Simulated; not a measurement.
# Relaxation around a K vacancy in KF

A K vacancy in KF, a crystal with space group Fm3̄m: neutral, in a supercell of 53 atoms whose total spin moment was set to 1 μB. The atoms were relaxed with PBEsol.

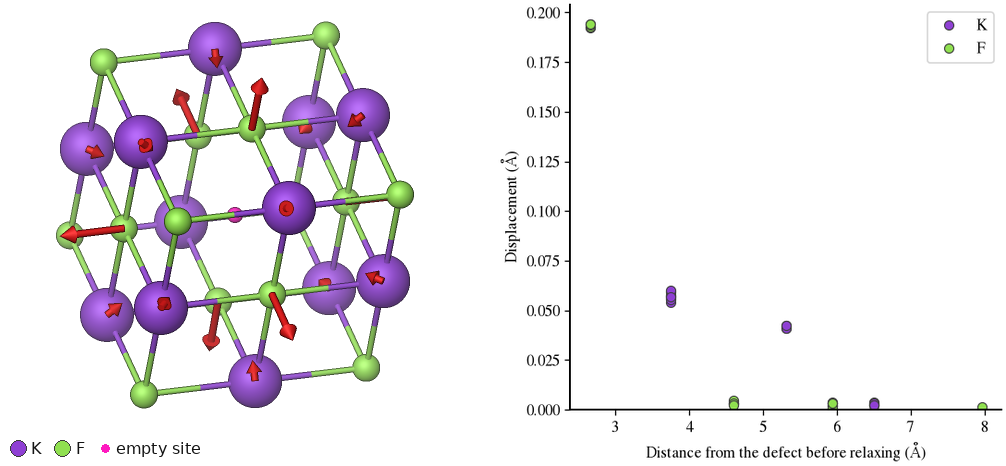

Left: the surroundings of the defect before relaxing, with arrows 8 times as long as the displacements. Right: how far each atom moves.

The nearest neighbours of the empty site are six F. Their distance from it grows from 2.65 to 2.85 Å on average. The largest displacement is 0.19 Å; beyond 5.6 Å, half the shortest distance between a defect and its periodic image, no atom moves by more than 0.01 Å.

Cost of the run (relaxation of atoms, PBEsol, spin-polarised, K26F27, 53 atoms, k-mesh 1×1×1, cutoff 420 eV): 6.9 min of wall time on 4 threads of Arm Neoverse V2, shared host.
